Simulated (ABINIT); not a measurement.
# Beyond one shot: AgBr (Fm-3m), part 3 of 3

Aim: iterate the self-energy on AgBr (Fm-3m) and follow the gap from cycle to cycle.

ABINIT 10.8.3; PBE and many-body steps on it, plane waves. Known limits of the many-body steps: not at the basis limit; d shell near the gap, gap tends to lie low; no spin-orbit coupling; coarse k mesh.

So far. Step 10 (evGW, cycle 1): Against G0W0 in ABINIT (4×4×4 mesh, 136 bands, screening to 163.3 eV, Godby-Needs plasmon pole), the gap moves by +0.442 eV. Step 13 (evGW, cycle 2): Against the cycle before, the gap moves by +0.048 eV.

The database entry behind the starting cell differs from later determinations by our own check (about 0.6 % short of the room-temperature cell), so it need not match the best structure at ambient conditions.

### 15. Screening, 4×4×4 mesh, 136 bands, screening to 163.3 eV

This step: RPA screening on PBE from quasiparticle energies, plane waves, norm-conserving pseudopotentials.

run.abi

```
acell 3*1.0 Angstrom
rprim 
  -0.000000000000 2.870150000000 2.870150000000
  2.870150000000 0.000000000000 2.870150000000
  2.870150000000 2.870150000000 0.000000000000
ntypat 2
znucl 47 35
natom 2
typat 1 2
xred 
  0.000000000000 0.000000000000 0.000000000000
  0.500000000000 0.500000000000 0.500000000000
pp_dirpath "pseudos"
pseudos "Ag.upf, Br.upf"
ecut 37
ngkpt 4 4 4
nshiftk 1
shiftk 0 0 0
kptopt 1
chksymbreak 0
istwfk *1
occopt 1
irdwfk 1
optdriver 3
nband 136
ecuteps 6
inclvkb 2
awtr 1
symchi 1
irdqps 1
gwcalctyp 10
nqptdm 7
qptdm 
  0.2500000000 0.0000000000 0.0000000000
  0.5000000000 0.0000000000 0.0000000000
  0.2500000000 0.2500000000 0.0000000000
  0.5000000000 0.2500000000 0.0000000000
  -0.2500000000 0.2500000000 0.0000000000
  0.5000000000 0.5000000000 0.0000000000
  -0.2500000000 0.5000000000 0.2500000000
indata_prefix "in"
outdata_prefix "out"
tmpdata_prefix "tmp"
```

mrgscr.stdin

```
2
merged
q0_SCR
out_SCR
1
```

On the command line:

```
> OMP_NUM_THREADS=1 mpirun -n 4 abinit run.abi > log; mrgscr < mrgscr.stdin
```

The log of the run:

```text
.Version 10.8.3 of ABINIT. v10.8.2 released Aug 2026.

 Symmetries : space group Fm -3 m (#225); Bravais cF (face-center cubic)
[... echo of the input left out ...]
== DATASET  1 ==================================================================
-   mpi_nproc: 4, omp_nthreads: 1 (-1 if OMP is not activated)

--- !DatasetInfo
iteration_state: {dtset: 1, }
dimensions: {natom: 2, nkpt: 8, mband: 136, nsppol: 1, nspinor: 1, nspden: 1, mpw: 3479, }
cutoff_energies: {ecut:  37.0, pawecutdg:  -1.0, }
[...]
q-point number  1        q = ( 0.250000, 0.000000, 0.000000) [r.l.u.]
--------------------------------------------------------------------------------
[... chi0 elements left out ...]
  Average fulfillment of the sum rule on Im[epsilon] for q-point    2 :     92.31  [%]

--------------------------------------------------------------------------------
  q-point number  2        q = ( 0.500000, 0.000000, 0.000000) [r.l.u.]
--------------------------------------------------------------------------------
[... chi0 elements left out ...]
  Average fulfillment of the sum rule on Im[epsilon] for q-point    3 :     85.79  [%]

 [... 5 further q-points ...]
```

Run time: 36 s. Hardware: 4 MPI ranks of Arm Neoverse V1, shared host; peak memory 0.98 GiB.

Numbers from this step:

| Quantity | Value |
| --- | --- |
| plasma frequency | 27.53 eV |
| plane waves in the screening matrix | 229 |

This screening reads the quasiparticle levels of the cycle before.

### 16. evGW, cycle 3

This step: evGW on PBE, plane waves, norm-conserving pseudopotentials.

run.abi: that of step 15 with these lines changed.

```diff
@@ -23,12 +23,10 @@
 irdwfk 1
-optdriver 3
+optdriver 4
 nband 136
-ecuteps 6
-inclvkb 2
-awtr 1
-symchi 1
-irdqps 1
 gwcalctyp 10
-nqptdm 7
-qptdm 
+ecutsigx 37
+symsigma 1
+nkptgw 8
+kptgw 
+  0.0000000000 0.0000000000 0.0000000000
   0.2500000000 0.0000000000 0.0000000000
@@ -40,2 +38,15 @@
   -0.2500000000 0.5000000000 0.2500000000
+bdgw 
+  6 21
+  6 21
+  6 21
+  6 21
+  6 21
+  6 21
+  6 21
+  6 21
+ecuteps 6
+irdscr 1
+ppmodel 1
+irdqps 1
 indata_prefix "in"
```

On the command line:

```
> OMP_NUM_THREADS=1 mpirun -n 4 abinit run.abi > log
```

The log of the run:

```text
.Version 10.8.3 of ABINIT. v10.8.2 released Aug 2026.

 Symmetries : space group Fm -3 m (#225); Bravais cF (face-center cubic)
[... echo of the input left out ...]
== DATASET  1 ==================================================================
-   mpi_nproc: 4, omp_nthreads: 1 (-1 if OMP is not activated)

--- !DatasetInfo
iteration_state: {dtset: 1, }
dimensions: {natom: 2, nkpt: 8, mband: 136, nsppol: 1, nspinor: 1, nspden: 1, mpw: 3479, }
cutoff_energies: {ecut:  37.0, pawecutdg:  -1.0, }
[...]
.  kptgw no:  3; Maximum DeltaE = (   0.003   0.000) for band index: 16
[...]
.  kptgw no:  7; Maximum DeltaE = (  -0.005   0.000) for band index:  8
.  kptgw no:  8; Maximum DeltaE = (   0.002  -0.005) for band index:  5

== END DATASET(S) ==============================================================
================================================================================

 -outvars: echo values of variables after computation  --------
           etotal      0.0000000000E+00
            nband         136
             nkpt           8
          spgroup         225
 [... the other variables as echoed above ...]

 Calculation completed.
```

Run time: 4 min. Hardware: 4 MPI ranks; peak memory 1.6 GiB.

Numbers from this step:

- quasiparticle gap on the mesh: 2.123 eV
- gap of the density functional on the mesh: 0.6721 eV
- k of the valence top: 0.5, 0, 0
- k of the conduction bottom: 0, 0, 0
- least direct quasiparticle gap on the computed points: 4.254 eV

Against the cycle before, the gap moves by +0.007 eV.

### 17. Side by side

Times are wall times on 4 MPI ranks of Arm Neoverse V1, shared host, good to a factor of about two. A run's time includes the screening step that it read.

```
           run   mesh  bands  screening cutoff (eV)  DFT gap (eV)  gap on the mesh (eV)  direct (eV)  ε∞ used     time
          G0W0  4×4×4    136                  163.3         0.672                 1.626        3.763     6.82     56 s
evGW0, cycle 1  4×4×4    136                  163.3         0.672                 1.857        4.047     6.82  4.7 min
evGW0, cycle 2  4×4×4    136                  163.3         0.672                 1.791        3.924     6.82  4.7 min
evGW0, cycle 3  4×4×4    136                  163.3         0.672                 1.792        3.935     6.82  4.7 min
 evGW, cycle 1  4×4×4    136                  163.3         0.672                 2.068        4.205     5.63  4.8 min
 evGW, cycle 2  4×4×4    136                  163.3         0.672                 2.116        4.247     5.42  4.8 min
 evGW, cycle 3  4×4×4    136                  163.3         0.672                 2.123        4.254     5.39  4.7 min
```

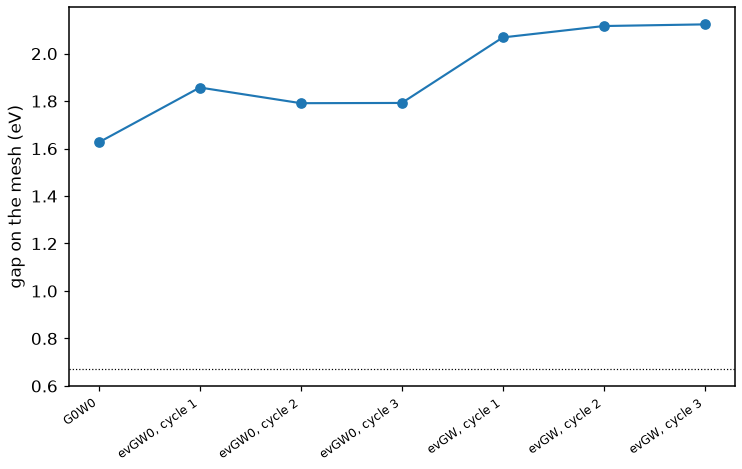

The gap through the cycles; the dotted line is the starting gap.

### 18. What came out

```
G0W0           : 1.626 eV
evGW0, cycle 1 : 1.857 eV
evGW0, cycle 2 : 1.791 eV
evGW0, cycle 3 : 1.792 eV
evGW, cycle 1  : 2.068 eV
evGW, cycle 2  : 2.116 eV
evGW, cycle 3  : 2.123 eV
known limits   : not at the basis limit; d shell near the gap, gap tends to lie low; no spin-orbit coupling; coarse k mesh
```

Only the bands that the input lists are updated; the others, empty or deep, keep the functional's energies or take a rigid shift. The evGW loop starts from the last levels of evGW0, so its cycles and time come on top of those. evGW0 ends at 1.79 eV, +0.17 eV from G0W0, after 3 cycles that took 12 min beside the first screening; the last moved the gap by 0.001 eV. evGW ends at 2.12 eV, +0.50 eV from G0W0, after 3 cycles that took 14 min beside the first screening; the last moved the gap by 0.007 eV. The first cycle of evGW0 takes the full correction, without the factor Z, so it overshoots the one-shot value. Bands and cutoff are finite, so the gap is not at the basis limit. The miss can reach some tenths of an eV and take either sign; the mesh is an error of its own. The 4×4×4 mesh is coarse for this cell, which bears on the long-range parts of exchange and screening. In the updated screening the q = 0 part is built from Kohn-Sham bands under a rigid shift, the other q from the quasiparticle levels. A d shell, filled or nearly so, lies near the gap. One-shot GW converges very slowly in bands there, not always from below, and on a semilocal start the gap tends to come out low; starts rich in exact exchange can overshoot instead. The many-body steps are scalar-relativistic: spin-orbit coupling is not in them.

[Paths, hosts, dates, memory and timing lines, banners, echoed tables and standing remarks are left out of the program output.]

[Logs are printed without paths, hosts, clocks, repeated set-up lines and the standing remarks that a program may print on its own settings, such as how far it seeks lower states.]

[Runs of the session that timed out or met a known fault of the program may be left out.]

[Hosts, paths, dates, database ids (printed as entryN), source tags and the programs' standing remarks are cut or masked in the printed files.]

[G0W0 gaps are taken among the corrected bands and points alone; a level outside them can change the order at an edge.]

[Where the unnamed code stands beside ABINIT at settings called matched, ABINIT's density can come from a denser mesh and the files from another edition; pairs whose starting gaps differed by over 0.03 eV were left out, so agreement reads better than it is.]
